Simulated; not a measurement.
# TiC: thermal expansion from first principles

TiC in the cubic space group Fm3̄m, a = 4.291 Å. Computed with PBE+D3(BJ) phonons from the program in the quasi-harmonic approximation.

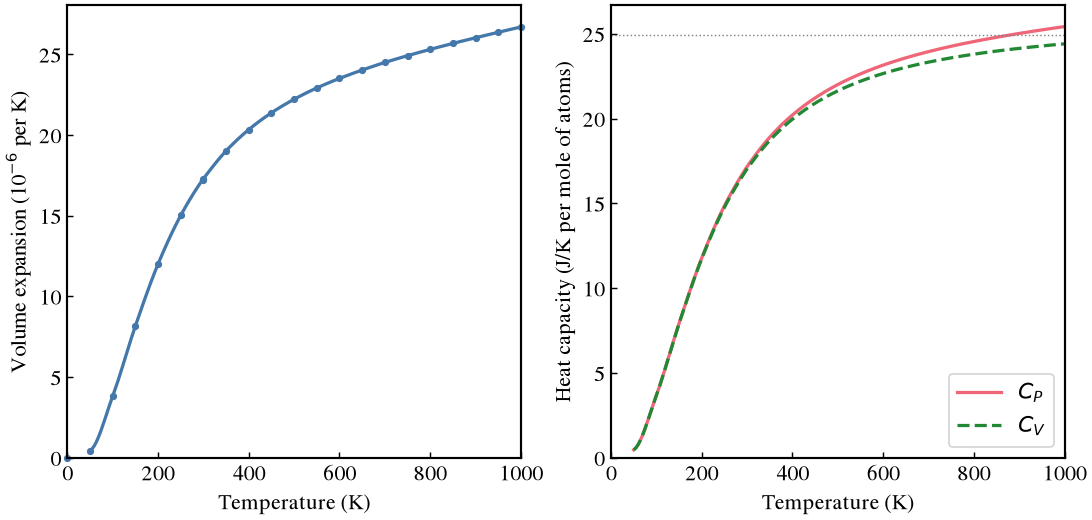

At 300 K the volume grows by 17.3 × 10⁻⁶ per kelvin, which is 5.8 × 10⁻⁶ for a length. At 1000 K the heat capacity at constant pressure exceeds that at constant volume by 1.0 J/K per mole of atoms. These are quasi-harmonic values: phonons at several volumes, no other anharmonic effects.

Run time: 12 min on 8 threads of Arm Neoverse V1, shared host (DFPT phonons and thermal expansion, PBE+D3(BJ), TiC, 2 atoms, k-mesh 16×16×16, cutoff 487.2 eV, q-mesh 4×4×4).
